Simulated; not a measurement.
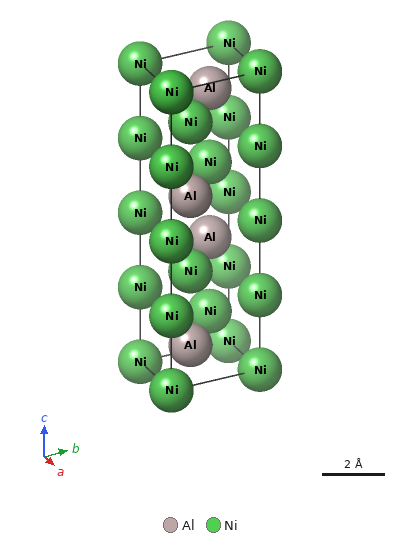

The structure as given in the input (spheres-only view of the reduced cell, seen slightly off an axis). An atom can appear more than once, as a periodic image.

**Single-point calculation, with input and output: AlNi2**

- system: AlNi2 (P-3m1, 12 atoms in the cell)
- method: DFT PBE, scalar-relativistic, plane waves, PAW, no spin polarisation

The structure derives from a Materials Project entry. It belongs to a series of runs on one base structure; here: the relaxed cell repeated 2 times.

## The input
```yaml
crystal:
  lattice:
    - [-4.0242581518, 0.0, 0.0]
    - [-2.0121290759, -3.4851097908, 0.0]
    - [0.0, 0.0, 9.9416260274]
  atoms:
    - { symbol: Al, position: [0.3333333333, 0.3333333333, 0.0965813827] }
    - { symbol: Al, position: [0.3333333333, 0.3333333333, 0.5965813827] }
    - { symbol: Al, position: [0.6666666667, 0.6666666667, 0.4034186173] }
    - { symbol: Al, position: [0.6666666667, 0.6666666667, 0.9034186173] }
    - { symbol: Ni, position: [0.3333333333, 0.3333333333, 0.3445327042] }
    - { symbol: Ni, position: [0.3333333333, 0.3333333333, 0.8445327042] }
    - { symbol: Ni, position: [0.6666666667, 0.6666666667, 0.1554672958] }
    - { symbol: Ni, position: [0.6666666667, 0.6666666667, 0.6554672958] }
    - { symbol: Ni, position: [0.0, 1.0, 0.25] }
    - { symbol: Ni, position: [0.0, 1.0, 0.75] }
    - { symbol: Ni, position: [1.0, 1.0, 0.0] }
    - { symbol: Ni, position: [1.0, 1.0, 0.5] }
basis:
  ecutwfc: 420
kpoints:
  mp_grid: { grid: [13, 13, 5] }
hamiltonian:
  xc: pbe
scf:
  occupations: { method: gaussian, width: 0.15 }
output:
  forces: true
  stress: true
  eigenvalues: true
  write_density: true
  write_potential: true
  elf: true
  volumetric_format: npy
```

Hardware: 2 threads of Intel Xeon @ 2.30GHz (Granite Rapids), 24 GiB of memory available, shared host.

Launched with:
```bash
dft run input.yaml --threads 2 --pin off --max-ram 5120MiB --backend cpu --events-out ev --progress --plain --runs-dir out
```

## The program's output
```
Engine: dft, x86_64-unknown-linux-gnu
Pseudopotentials: kind: paw
Pseudopotential: Al, paw, valence charge 3, recommended cutoff 420 eV (normal), Al.paw
Pseudopotential: Ni, paw, valence charge 18, recommended cutoff 420 eV (normal), Ni.paw
Functional definition: PBE
  parameter kappa = 0.804
  parameter beta = 0.06672455060314922
  exchange = pbe_x(kappa = kappa, mu = beta*pi^2/3)
  correlation = pbe_c(beta = beta)
Crystal: 12 atoms, lattice volume = 139.431 Å³
Basis set: ecut = 420 eV, 2745 PW (Γ), exchange–correlation on 54×54×144 points (8 copies of the dense FFT grid, shifted against one another)
Bands: 94, of which v1, the nominal top of the filled ones, is band 78 counted from 1 (77 counted from 0)
Symmetry: 24 space group operations
Space group: P-3m1 (ITA 164), of the structure as read, at distance tolerance 5.2e-5 Å
k-points: 91 of 845
Non-local potential: Al, projectors of the file, l = 0: 2, l = 1: 2, l = 2: 1
Non-local potential: Ni, projectors of the file, l = 0: 3, l = 1: 2, l = 2: 3, l = 3: 1
PAW form: soft (Blöchl's): semilocal exchange-correlation on the pseudo side does not see the compensation charge
PAW one-centre angular grid: Al, 110 points (default); XC on 64 Gauss nodes
PAW one-centre angular grid: Ni, 590 points (default); XC on 64 Gauss nodes
Initial density: superposition of atomic densities (neutral atoms: chi_scale 0, normalization atom), corrected by the library's trained network
Initial wavefunctions: pseudopotential atomic-orbital guess
Functional: x = pbe(κ = 0.804, μ = 0.2195149727645171), c = pbe(β = 0.06672455060314922)
SCF iter   1: F=—  HF=-48873.760677 eV  |F-HF|=—  |Δ(HF+E_count)|=         —  Δρ=1.26e-2  dr2=1.89e-1  ethr=1.77e-3  ⟨swp⟩=5.3  Hψ=31183  notcnv=0  defer=77
preconditioner: auto → Kerker (q_TF=auto, 2.780 Å⁻¹)  [metal: Δε(μ)=0.003 eV  Ē_g=6.688 eV  σ=0.150 eV  W_gap=0.01  n_scr=50 (ndim 8)  ℏωp=30.2 eV  f_vac=0.000  D(μ)=6.86/eV (n_scr^D=50)]
SCF iter   2: F=—  HF=-48873.750449 eV  |F-HF|=—  |Δ(HF+E_count)|=   1.02e-2  Δρ=4.63e-3  dr2=3.06e-2  ethr=1.21e-4  ⟨swp⟩=1.4  Hψ=10072  notcnv=0  defer=82
SCF iter   3: F=—  HF=-48873.748314 eV  |F-HF|=—  |Δ(HF+E_count)|=   2.13e-3  Δρ=7.92e-4  dr2=1.26e-3  ethr=1.96e-5  ⟨swp⟩=1.8  Hψ=8157  notcnv=0  defer=82
SCF iter   4: F=—  HF=-48873.748232 eV  |F-HF|=—  |Δ(HF+E_count)|=   8.18e-5  Δρ=2.62e-4  dr2=5.71e-5  ethr=8.10e-7  ⟨swp⟩=2.3  Hψ=13503  notcnv=0  defer=82
SCF iter   5: F=—  HF=-48873.748096 eV  |F-HF|=—  |Δ(HF+E_count)|=   1.36e-4  Δρ=1.68e-4  dr2=2.50e-5  ethr=3.66e-8  ⟨swp⟩=2.0  Hψ=11951  notcnv=0  defer=82
SCF iter   6: F=—  HF=-48873.748091 eV  |F-HF|=—  |Δ(HF+E_count)|=   4.62e-6  Δρ=4.43e-5  dr2=2.97e-6  ethr=1.61e-8  ⟨swp⟩=2.0  Hψ=11212  notcnv=0  defer=82
SCF iter   7: F=-48873.748091 eV  HF=-48873.748091 eV  |F-HF|=7.99e-8  |Δ(HF+E_count)|=   2.47e-7  Δρ=9.21e-6  dr2=9.23e-8  ethr=6.41e-11  ⟨swp⟩=12.0  Hψ=64205  notcnv=0
SCF 1 converged in 7 iterations: F = -48873.748091 eV  dr2 = 9.23e-8
  greatest PAW one-centre occupation: 1.001 electrons in one spin orbital (limit 2), on the Ni atom at site 7 (counted from 0), in its partial waves of l = 1
```

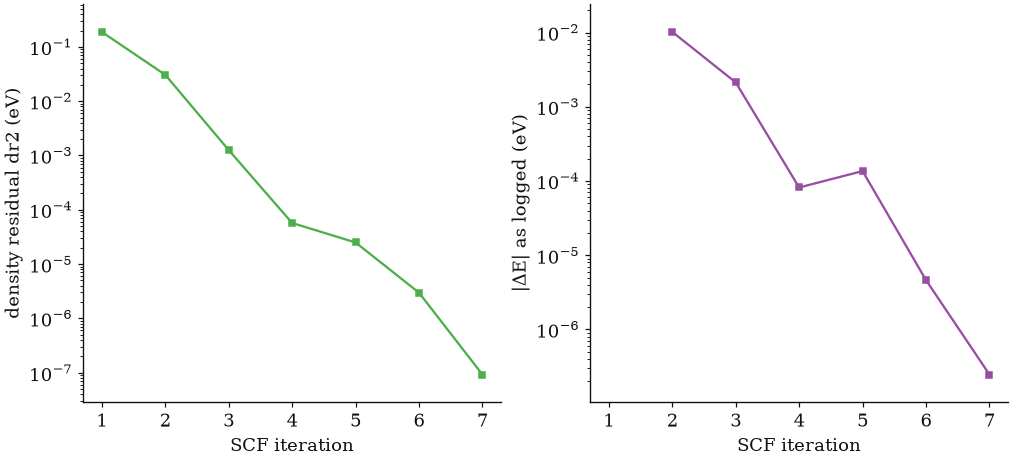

Convergence of the self-consistent field: density residual dr2 and size of the energy change against the SCF iteration. The residual falls at every step.

```
SCF converged after 7 iterations
Free energy (F): -48873.748091 eV
Harris-Foulkes:  -48873.748091 eV  (|F-HF|=7.99e-8)
Internal energy: -48873.672103 eV  (E = F + TS)
E sigma→0 (E₀):  -48873.710097 eV
Entropy (-TS):   -0.075988 eV (-6.332 meV/atom)
Fermi energy:    15.030625 eV
--- Per-component energies (eV) ---
  E_band       = -2582.384940
  E_kinetic    = 2376.548927
  E_local      = -33561.081208  (includes V_loc(G=0)·N_el)
  E_nonlocal   = 5141.766530
  E_hartree    = 14358.040185
  E_xc         = -843.752948
  E_vxc        = -999.073034  (∫ρ·V_xc dr)
  E_paw        = -14928.589197  (= ΣΔE_a)
  E_vpaw       = -4256.606939  (= ΣTr[D̂ρ^β])
  E_aug_tail   = 0.003617  (compensation charges beyond the density's cutoff)
  E_ewald      = -21416.608008
  E_smearing   = -0.075988  (= −TS)
  E_closure    = -0.000000  (closes the sum)
  Σ components = -48873.748091   (vs F -48873.748091, Δ=0.00e0)
--- Forces (eV/Å), atoms counted from 1 ---
  atom   1  Al    -0.00000000    -0.00000000    -0.00051831
  atom   2  Al     0.00000000    -0.00000000    -0.00051831
  atom   3  Al     0.00000000     0.00000000     0.00051831
  atom   4  Al     0.00000000     0.00000000     0.00051831
  atom   5  Ni    -0.00000000     0.00000000    -0.00818968
  atom   6  Ni     0.00000000     0.00000000    -0.00818968
  atom   7  Ni    -0.00000000    -0.00000000     0.00818968
  atom   8  Ni    -0.00000000    -0.00000000     0.00818968
  atom   9  Ni    -0.00000000     0.00000000     0.00000000
  atom  10  Ni     0.00000000     0.00000000     0.00000000
  atom  11  Ni     0.00000000     0.00000000     0.00000000
  atom  12  Ni     0.00000000     0.00000000     0.00000000
  max |Σ_I F_I| component: 3.87e-17 eV/Å
--- Stress (GPa, compression-positive) ---
        0.083349      -0.000000       0.000000
       -0.000000       0.083349       0.000000
        0.000000       0.000000      -0.059157
  P = ⅓ Tr σ = 0.0358 GPa (0.358 kbar)
--- Band table (eV; the first three rows and the last of 91) ---
  k-point 0: bands = ["-88.0788", "-88.0787", "-88.0095", "-88.0094", "-88.0079", "-88.0078", "-87.7637", "-87.7636", "-48.4979", "-48.4979", "-48.4977", "-48.4977", "-48.4763", "-48.4677", "-48.4536", "-48.4484", "-48.4465", "-48.4445", "-48.4116", "-48.4116", "-48.4102", "-48.4102", "-48.4097", "-48.4097", "-48.4085", "-48.4085", "-48.1869", "-48.1746", "-48.1511", "-48.1511", "-48.1511", "-48.1511", "4.6609", "5.8811", "6.5530", "9.8456", "10.0768", "11.3741", "11.3741", "11.4116", "11.4116", "11.4910", "11.6405", "11.6405", "11.8664", "11.8664", "12.0283", "12.2690", "12.2690", "12.3308", "12.3308", "12.4641", "12.4641", "12.5656", "12.5656", "12.7248", "13.5040", "13.5040", "13.5340", "13.5721", "13.5721", "13.6224", "13.6729", "13.7711", "13.7711", "13.8094", "13.9819", "13.9819", "14.3466", "14.3466", "14.3721", "14.3721", "14.4025", "14.4025", "14.5438", "14.5438", "15.6959", "18.1278", "18.1278", "18.7642", "18.7642", "18.8699", "18.9973", "18.9973", "19.1719", "19.1719", "19.6415", "20.0095", "20.0095", "20.0358", "20.2242", "20.9725", "21.0652", "21.0652"]
  k-point 1: bands = ["-88.0788", "-88.0787", "-88.0095", "-88.0094", "-88.0079", "-88.0078", "-87.7637", "-87.7636", "-48.4979", "-48.4979", "-48.4977", "-48.4977", "-48.4754", "-48.4684", "-48.4534", "-48.4495", "-48.4459", "-48.4446", "-48.4116", "-48.4116", "-48.4105", "-48.4105", "-48.4094", "-48.4094", "-48.4085", "-48.4085", "-48.1856", "-48.1757", "-48.1511", "-48.1511", "-48.1511", "-48.1511", "4.7221", "5.5882", "6.9467", "9.1964", "10.5967", "11.3790", "11.3790", "11.4102", "11.4102", "11.4449", "11.6519", "11.6519", "11.8289", "11.8289", "12.0768", "12.3007", "12.3007", "12.3364", "12.3364", "12.4656", "12.4656", "12.5554", "12.5554", "12.6248", "13.5003", "13.5003", "13.5304", "13.5564", "13.5564", "13.6306", "13.7203", "13.7941", "13.7941", "13.8876", "13.9606", "13.9606", "14.3632", "14.3632", "14.3844", "14.3844", "14.3990", "14.3990", "14.5300", "14.5300", "15.8386", "18.1833", "18.1833", "18.2572", "18.7890", "18.7890", "18.8538", "18.8538", "19.1096", "19.1096", "19.6404", "19.7139", "20.1787", "20.1787", "20.5266", "21.2811", "21.2844", "21.2844"]
  k-point 2: bands = ["-88.0788", "-88.0787", "-88.0095", "-88.0095", "-88.0079", "-88.0078", "-87.7637", "-87.7636", "-48.4978", "-48.4978", "-48.4978", "-48.4978", "-48.4731", "-48.4704", "-48.4526", "-48.4512", "-48.4452", "-48.4448", "-48.4113", "-48.4113", "-48.4109", "-48.4109", "-48.4090", "-48.4090", "-48.4087", "-48.4087", "-48.1825", "-48.1787", "-48.1511", "-48.1511", "-48.1511", "-48.1511", "4.9043", "5.2008", "7.6311", "8.4020", "11.0325", "11.3007", "11.3910", "11.3910", "11.4035", "11.4035", "11.6898", "11.6898", "11.7548", "11.7548", "12.2156", "12.3430", "12.3430", "12.3473", "12.3473", "12.4178", "12.4838", "12.4838", "12.5244", "12.5244", "13.5023", "13.5023", "13.5243", "13.5243", "13.5492", "13.5836", "13.8480", "13.8480", "13.8756", "13.9096", "13.9096", "13.9486", "14.3777", "14.3777", "14.3896", "14.3896", "14.4352", "14.4352", "14.4910", "14.4910", "16.3327", "17.1997", "18.3435", "18.3435", "18.5860", "18.5860", "18.8627", "18.8627", "18.9792", "18.9792", "19.6393", "19.6478", "20.5598", "20.5598", "20.7352", "20.9952", "21.0161", "21.0161"]
  k-point 90: bands = ["-88.0787", "-88.0786", "-88.0085", "-88.0085", "-88.0084", "-88.0084", "-87.7641", "-87.7641", "-48.4995", "-48.4994", "-48.4992", "-48.4991", "-48.4745", "-48.4704", "-48.4517", "-48.4515", "-48.4505", "-48.4501", "-48.4119", "-48.4115", "-48.4109", "-48.4107", "-48.4089", "-48.4088", "-48.4048", "-48.4036", "-48.1788", "-48.1753", "-48.1519", "-48.1519", "-48.1508", "-48.1508", "8.0822", "8.3169", "8.6366", "8.8460", "9.4409", "9.6702", "10.2472", "10.6459", "10.6567", "10.9925", "11.2362", "11.4491", "12.1758", "12.2163", "12.2628", "12.3025", "12.4794", "12.5138", "12.7475", "12.7864", "12.8258", "12.8334", "12.8473", "12.9051", "12.9583", "12.9803", "12.9818", "13.0140", "13.1937", "13.2478", "13.3954", "13.4337", "13.4380", "13.4923", "13.5147", "13.6009", "14.2196", "14.2245", "14.2444", "14.2505", "14.3801", "14.4039", "14.4403", "14.4618", "14.5260", "14.5895", "14.9255", "15.1040", "15.3180", "15.4974", "15.5591", "15.8054", "19.3352", "19.8002", "20.3792", "20.6069", "20.9168", "21.7275", "22.3764", "22.3904", "22.5049", "22.5576"]
```

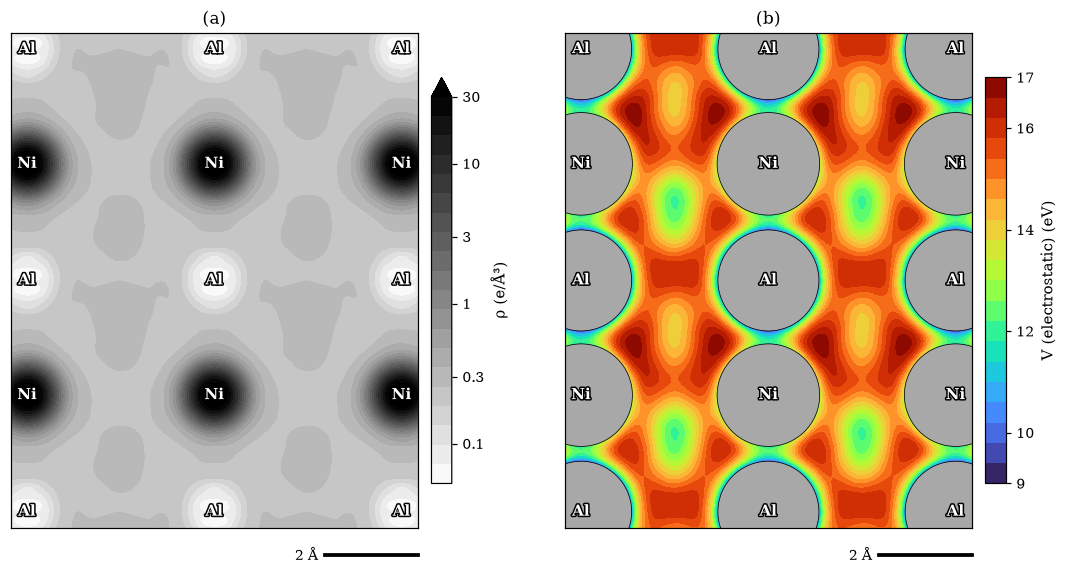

(a) valence charge density (pseudo); (b) electrostatic potential (local pseudopotential plus Hartree) felt by an electron on the (100) plane of the calculation cell. Grey discs, where drawn, cover atomic cores. The section cuts through Al and Ni sites. Al–Ni (2.47 Å): ρ at the midpoint is about 0.3 e/Å³. Al–Ni (2.51 Å): ρ is about 0.29 e/Å³ halfway. Away from the nuclei the density in this plane falls to 0.21 e/Å³ at its lowest. Outside the cores the potential energy rises away from the atoms and is highest about 1.5 Å from the nearest atoms; outside the discs it spans about 7 eV, and its zero is arbitrary. In a PAW calculation such maps are meaningful between the atoms, not at the nuclei.

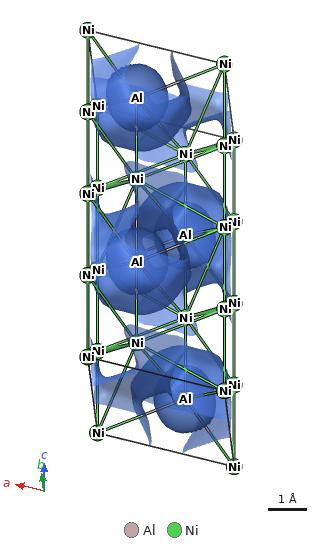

Isosurface of the ELF at 0.4 (blue), seen at an oblique angle. Only the valence region is drawn (cores and ρ < 0.01 e/Å³ removed). Sticks mark near contacts. The outline is the calculation cell. The ELF exceeds this value in sheets that run through the cell in two directions, counted in one cell of 12 atoms.  Values along the shortest contacts: Al–Ni (2.40 Å): the ELF is about 0.40 at the midpoint, as expected for nearly free electrons, as in a simple metal. Ni–Ni (2.49 Å): the ELF is about 0.25 at the midpoint (no shared electron pair).

## Results in brief

| quantity | value |
| --- | --- |
| outcome | converged |
| space group (tolerance 0.01 Å) | P-3m1 (164) |
| electrons treated | 156 |
| free energy | −48873.7481 eV |
| Fermi energy | 15.031 eV |
| gap on the k-point mesh | none (metallic) |
| pressure | 0.04 GPa |
| largest force (length of the vector) | 0.008 eV/Å |
| wall time | 21 s (CPU time 42 s) |
| peak memory | 1.1 GiB |

## Remarks

The run has no spin polarisation, so a magnetic state may lie lower.
